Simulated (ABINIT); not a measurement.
## Phonon calculation, with input and output: YbP (part 1 of 3)

YbP (Fm-3m, 2 atoms in the cell), computed with Kohn-Sham DFT of a periodic cell, LDA, JTH PAW LDA v2.0, spin-polarised (ABINIT 10.8.3).

The structure derives from an entry of the Crystallography Open Database.

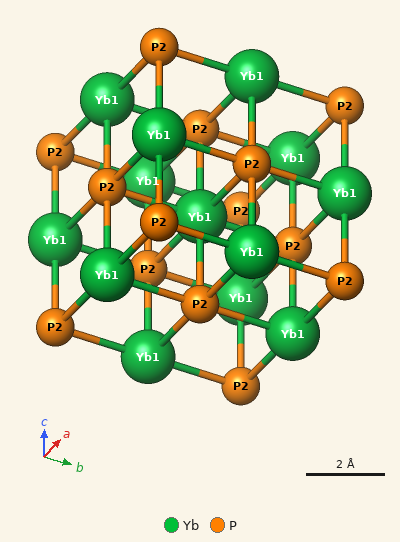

Figure 1. The input geometry (ball-and-stick view of the cell 4 times as large as that of the calculation, set on its symmetry axes, seen at an oblique angle; atoms are numbered from 1 in the order of the input). An atom can appear more than once, as a periodic image. Near neighbours in the periodic cell (some may lie outside the picture): Yb has 6 P at 2.74 Å; P has 6 Yb at 2.74 Å.

Input file:
```
ndtset 2

pp_dirpath "./"
pseudos "Yb.LDA_PW-JTH.xml, P.LDA_PW-JTH.xml"

acell 3*1.0 Angstrom
rprim
     0.0000000000     2.7446765100     2.7446765100
     2.7446765100     0.0000000000     2.7446765100
     2.7446765100     2.7446765100     0.0000000000
ntypat 2
znucl 70 15
natom 2
typat 1 2
chkprim 0
chksymtnons 0
tolsym 1.0e-6
xred
            1/2            1/2            1/2
            0.0            0.0            0.0

ecut 20.0
pawecutdg 40.0
ecutsm 0.5

ngkpt 4 4 4
nshiftk 4
shiftk
     0.5000000000     0.5000000000     0.5000000000
     0.5000000000     0.0000000000     0.0000000000
     0.0000000000     0.5000000000     0.0000000000
     0.0000000000     0.0000000000     0.5000000000

ixc 7

nband 26
occopt 3
tsmear 0.00183747

nsppol 2
spinat
     0.0000000000     0.0000000000     1.0000000000
     0.0000000000     0.0000000000     0.0000000000

nstep 80

prteig 0
prtebands 0
prtwf 0
prtden 0
prtpot 0

kptopt1 1
tolvrs1 1.0e-11
prtwf1 1
tolwfr1 1.0e-14
nbdbuf1 4
nline1 6

rfphon2 1
rfatpol2 1 2
rfdir2 1 1 1
getwfk2 1
kptopt2 2
nqpt2 1
qpt2 0.0 0.0 0.0
tolvrs2 1.0e-8
```

File mrgddb.in:
```
merged_DDB
YbP
2
runo_DS1_DDB
runo_DS2_DDB
```

File anaddb.abi:
```
ddb_filepath "merged_DDB"
output_file "anaddb.abo"
outdata_prefix "ana"
asr 1
chneut 0
dipdip 0
dieflag 0
enunit 0
eivec 1
nph1l 1
qph1l 0.0 0.0 0.0 1.0
```

Machine: 1 thread of Intel Xeon (Sapphire Rapids), 32 GiB of memory available, shared host.

Run as:
```bash
abinit run.abi > log 2>&1
mrgddb < mrgddb.in > mrgddb.log 2>&1
anaddb anaddb.abi > anaddb.log 2>&1
```

Output:
```
.Version 10.8.3 of ABINIT
 DATASET    1 : space group Fm -3 m (#225); Bravais cF (face-center cubic)
================================================================================
 Values of the parameters that define the memory need for DATASET  1.
     intxc =       0    ionmov =       0      iscf =      17    lmnmax =      32
     lnmax =       8     mgfft =      30  mpssoang =       4    mqgrid =    3001
     natom =       2  nloc_mem =       2    nspden =       2   nspinor =       1
    nsppol =       2      nsym =      48    n1xccc =       1    ntypat =       2
    occopt =       3   xclevel =       1
       mpw =        1209          nfft =       27000          nkpt =          10
 PAW method is used; the additional fine FFT grid is defined by:
   mgfftf=        45    nfftf =     91125
================================================================================
================================================================================

 DATASET    2 : space group Fm -3 m (#225); Bravais cF (face-center cubic)
================================================================================
 Values of the parameters that define the memory need for DATASET  2 (RF).
     intxc =       0      iscf =       7    lmnmax =      32     lnmax =       8
     mgfft =      30  mpssoang =       4    mqgrid =    3001     natom =       2
  nloc_mem =       2    nspden =       2   nspinor =       1    nsppol =       2
      nsym =      48    n1xccc =       1    ntypat =       2    occopt =       3
   xclevel =       1
      nfft =       27000          nkpt =         128
================================================================================
================================================================================

--------------------------------------------------------------------------------
------------- Echo of variables that govern the present computation ------------
--------------------------------------------------------------------------------
 -outvars: echo values of preprocessed input variables --------
            acell      1.8897261259E+00  1.8897261259E+00  1.8897261259E+00 Bohr
              amu      1.73040000E+02  3.09737620E+01
          chkprim           0
      chksymtnons           0
             ecut      2.00000000E+01 Hartree
           ecutsm      5.00000000E-01 Hartree
           getwfk1          0
           getwfk2          1
             iscf1         17
             iscf2          7
              ixc           7
           jdtset        1    2
                       outvar_i_n : Printing only first  50 k-points.
           kptopt1          1
           kptopt2          2
         kptrlatt        4   -4    4     -4    4    4     -4   -4    4
          kptrlen      4.14934953E+01
            natom           2
            nband1         26
            nband2         26
           nbdbuf1          4
           nbdbuf2          2
           ndtset           2
            ngfft          30      30      30
          ngfftdg          45      45      45
             nkpt1         10
             nkpt2        128
            nline1          6
            nline2          4
             nqpt1          0
             nqpt2          1
           nspden           2
           nsppol           2
            nstep          80
             nsym          48
           ntypat           2
                       prtocc : prtvol=0, do not print more k-points.
                       1.000000  1.000000  1.000000  1.000000  1.000000  1.000000
                       1.000000  1.000000  1.000000  1.000000  1.000000  1.000000
                       1.000000  1.000000  1.000000  0.000000  0.000000  0.000000
                       0.000000  0.000000  0.000000  0.000000  0.000000  0.000000
                       0.000000  0.000000
                       1.000000  1.000000  1.000000  1.000000  1.000000  1.000000
                       1.000000  1.000000  1.000000  1.000000  1.000000  1.000000
                       1.000000  1.000000  1.000000  0.000000  0.000000  0.000000
                       0.000000  0.000000  0.000000  0.000000  0.000000  0.000000
                       0.000000  0.000000
                       1.000000  1.000000  1.000000  1.000000  1.000000  1.000000
                       1.000000  1.000000  1.000000  1.000000  1.000000  1.000000
                       1.000000  1.000000  1.000000  0.000000  0.000000  0.000000
                       0.000000  0.000000  0.000000  0.000000  0.000000  0.000000
                       0.000000  0.000000
                       1.000000  1.000000  1.000000  1.000000  1.000000  1.000000
                       1.000000  1.000000  1.000000  1.000000  1.000000  1.000000
                       1.000000  1.000000  1.000000  0.000000  0.000000  0.000000
                       0.000000  0.000000  0.000000  0.000000  0.000000  0.000000
                       0.000000  0.000000
                       1.000000  1.000000  1.000000  1.000000  1.000000  1.000000
                       1.000000  1.000000  1.000000  1.000000  1.000000  1.000000
                       1.000000  1.000000  1.000000  0.000000  0.000000  0.000000
                       0.000000  0.000000  0.000000  0.000000  0.000000  0.000000
                       0.000000  0.000000
                       1.000000  1.000000  1.000000  1.000000  1.000000  1.000000
                       1.000000  1.000000  1.000000  1.000000  1.000000  1.000000
                       1.000000  1.000000  1.000000  0.000000  0.000000  0.000000
                       0.000000  0.000000  0.000000  0.000000  0.000000  0.000000
                       0.000000  0.000000
                       1.000000  1.000000  1.000000  1.000000  1.000000  1.000000
                       1.000000  1.000000  1.000000  1.000000  1.000000  1.000000
                       1.000000  1.000000  1.000000  0.000000  0.000000  0.000000
                       0.000000  0.000000  0.000000  0.000000  0.000000  0.000000
                       0.000000  0.000000
                       1.000000  1.000000  1.000000  1.000000  1.000000  1.000000
                       1.000000  1.000000  1.000000  1.000000  1.000000  1.000000
                       1.000000  1.000000  1.000000  0.000000  0.000000  0.000000
                       0.000000  0.000000  0.000000  0.000000  0.000000  0.000000
                       0.000000  0.000000
                       1.000000  1.000000  1.000000  1.000000  1.000000  1.000000
                       1.000000  1.000000  1.000000  1.000000  1.000000  1.000000
                       1.000000  1.000000  1.000000  0.000000  0.000000  0.000000
                       0.000000  0.000000  0.000000  0.000000  0.000000  0.000000
                       0.000000  0.000000
                       1.000000  1.000000  1.000000  1.000000  1.000000  1.000000
                       1.000000  1.000000  1.000000  1.000000  1.000000  1.000000
                       1.000000  1.000000  1.000000  0.000000  0.000000  0.000000
                       0.000000  0.000000  0.000000  0.000000  0.000000  0.000000
                       0.000000  0.000000
                       1.000000  1.000000  1.000000  1.000000  1.000000  1.000000
                       1.000000  1.000000  1.000000  1.000000  1.000000  1.000000
                       1.000000  1.000000  1.000000  0.000000  0.000000  0.000000
                       0.000000  0.000000  0.000000  0.000000  0.000000  0.000000
                       0.000000  0.000000
                       1.000000  1.000000  1.000000  1.000000  1.000000  1.000000
                       1.000000  1.000000  1.000000  1.000000  1.000000  1.000000
                       1.000000  1.000000  1.000000  0.000000  0.000000  0.000000
                       0.000000  0.000000  0.000000  0.000000  0.000000  0.000000
                       0.000000  0.000000
                       1.000000  1.000000  1.000000  1.000000  1.000000  1.000000
                       1.000000  1.000000  1.000000  1.000000  1.000000  1.000000
                       1.000000  1.000000  1.000000  0.000000  0.000000  0.000000
                       0.000000  0.000000  0.000000  0.000000  0.000000  0.000000
                       0.000000  0.000000
                       1.000000  1.000000  1.000000  1.000000  1.000000  1.000000
                       1.000000  1.000000  1.000000  1.000000  1.000000  1.000000
                       1.000000  1.000000  1.000000  0.000000  0.000000  0.000000
                       0.000000  0.000000  0.000000  0.000000  0.000000  0.000000
                       0.000000  0.000000
                       1.000000  1.000000  1.000000  1.000000  1.000000  1.000000
                       1.000000  1.000000  1.000000  1.000000  1.000000  1.000000
                       1.000000  1.000000  1.000000  0.000000  0.000000  0.000000
                       0.000000  0.000000  0.000000  0.000000  0.000000  0.000000
                       0.000000  0.000000
                       1.000000  1.000000  1.000000  1.000000  1.000000  1.000000
                       1.000000  1.000000  1.000000  1.000000  1.000000  1.000000
                       1.000000  1.000000  1.000000  0.000000  0.000000  0.000000
                       0.000000  0.000000  0.000000  0.000000  0.000000  0.000000
                       0.000000  0.000000
                       1.000000  1.000000  1.000000  1.000000  1.000000  1.000000
                       1.000000  1.000000  1.000000  1.000000  1.000000  1.000000
                       1.000000  1.000000  1.000000  0.000000  0.000000  0.000000
                       0.000000  0.000000  0.000000  0.000000  0.000000  0.000000
                       0.000000  0.000000
                       1.000000  1.000000  1.000000  1.000000  1.000000  1.000000
                       1.000000  1.000000  1.000000  1.000000  1.000000  1.000000
                       1.000000  1.000000  1.000000  0.000000  0.000000  0.000000
                       0.000000  0.000000  0.000000  0.000000  0.000000  0.000000
                       0.000000  0.000000
                       1.000000  1.000000  1.000000  1.000000  1.000000  1.000000
                       1.000000  1.000000  1.000000  1.000000  1.000000  1.000000
                       1.000000  1.000000  1.000000  0.000000  0.000000  0.000000
                       0.000000  0.000000  0.000000  0.000000  0.000000  0.000000
                       0.000000  0.000000
                       1.000000  1.000000  1.000000  1.000000  1.000000  1.000000
                       1.000000  1.000000  1.000000  1.000000  1.000000  1.000000
                       1.000000  1.000000  1.000000  0.000000  0.000000  0.000000
                       0.000000  0.000000  0.000000  0.000000  0.000000  0.000000
                       0.000000  0.000000
                       1.000000  1.000000  1.000000  1.000000  1.000000  1.000000
                       1.000000  1.000000  1.000000  1.000000  1.000000  1.000000
                       1.000000  1.000000  1.000000  0.000000  0.000000  0.000000
                       0.000000  0.000000  0.000000  0.000000  0.000000  0.000000
                       0.000000  0.000000
                       1.000000  1.000000  1.000000  1.000000  1.000000  1.000000
                       1.000000  1.000000  1.000000  1.000000  1.000000  1.000000
                       1.000000  1.000000  1.000000  0.000000  0.000000  0.000000
                       0.000000  0.000000  0.000000  0.000000  0.000000  0.000000
                       0.000000  0.000000
                       1.000000  1.000000  1.000000  1.000000  1.000000  1.000000
                       1.000000  1.000000  1.000000  1.000000  1.000000  1.000000
                       1.000000  1.000000  1.000000  0.000000  0.000000  0.000000
                       0.000000  0.000000  0.000000  0.000000  0.000000  0.000000
                       0.000000  0.000000
                       1.000000  1.000000  1.000000  1.000000  1.000000  1.000000
                       1.000000  1.000000  1.000000  1.000000  1.000000  1.000000
                       1.000000  1.000000  1.000000  0.000000  0.000000  0.000000
                       0.000000  0.000000  0.000000  0.000000  0.000000  0.000000
                       0.000000  0.000000
                       1.000000  1.000000  1.000000  1.000000  1.000000  1.000000
                       1.000000  1.000000  1.000000  1.000000  1.000000  1.000000
                       1.000000  1.000000  1.000000  0.000000  0.000000  0.000000
                       0.000000  0.000000  0.000000  0.000000  0.000000  0.000000
                       0.000000  0.000000
                       1.000000  1.000000  1.000000  1.000000  1.000000  1.000000
                       1.000000  1.000000  1.000000  1.000000  1.000000  1.000000
                       1.000000  1.000000  1.000000  0.000000  0.000000  0.000000
                       0.000000  0.000000  0.000000  0.000000  0.000000  0.000000
                       0.000000  0.000000
                       1.000000  1.000000  1.000000  1.000000  1.000000  1.000000
                       1.000000  1.000000  1.000000  1.000000  1.000000  1.000000
                       1.000000  1.000000  1.000000  0.000000  0.000000  0.000000
                       0.000000  0.000000  0.000000  0.000000  0.000000  0.000000
                       0.000000  0.000000
                       1.000000  1.000000  1.000000  1.000000  1.000000  1.000000
                       1.000000  1.000000  1.000000  1.000000  1.000000  1.000000
                       1.000000  1.000000  1.000000  0.000000  0.000000  0.000000
                       0.000000  0.000000  0.000000  0.000000  0.000000  0.000000
                       0.000000  0.000000
                       1.000000  1.000000  1.000000  1.000000  1.000000  1.000000
                       1.000000  1.000000  1.000000  1.000000  1.000000  1.000000
                       1.000000  1.000000  1.000000  0.000000  0.000000  0.000000
                       0.000000  0.000000  0.000000  0.000000  0.000000  0.000000
                       0.000000  0.000000
                       1.000000  1.000000  1.000000  1.000000  1.000000  1.000000
                       1.000000  1.000000  1.000000  1.000000  1.000000  1.000000
                       1.000000  1.000000  1.000000  0.000000  0.000000  0.000000
                       0.000000  0.000000  0.000000  0.000000  0.000000  0.000000
                       0.000000  0.000000
                       1.000000  1.000000  1.000000  1.000000  1.000000  1.000000
                       1.000000  1.000000  1.000000  1.000000  1.000000  1.000000
                       1.000000  1.000000  1.000000  0.000000  0.000000  0.000000
                       0.000000  0.000000  0.000000  0.000000  0.000000  0.000000
                       0.000000  0.000000
                       1.000000  1.000000  1.000000  1.000000  1.000000  1.000000
                       1.000000  1.000000  1.000000  1.000000  1.000000  1.000000
                       1.000000  1.000000  1.000000  0.000000  0.000000  0.000000
                       0.000000  0.000000  0.000000  0.000000  0.000000  0.000000
                       0.000000  0.000000
                       1.000000  1.000000  1.000000  1.000000  1.000000  1.000000
                       1.000000  1.000000  1.000000  1.000000  1.000000  1.000000
                       1.000000  1.000000  1.000000  0.000000  0.000000  0.000000
                       0.000000  0.000000  0.000000  0.000000  0.000000  0.000000
                       0.000000  0.000000
                       1.000000  1.000000  1.000000  1.000000  1.000000  1.000000
                       1.000000  1.000000  1.000000  1.000000  1.000000  1.000000
                       1.000000  1.000000  1.000000  0.000000  0.000000  0.000000
                       0.000000  0.000000  0.000000  0.000000  0.000000  0.000000
                       0.000000  0.000000
```

Time and hardware: the LDA phonon run behind this took 6.2 min of wall time on one thread of Intel Xeon Platinum 8488C (Sapphire Rapids). The machine was shared with other jobs, which can slow a run.
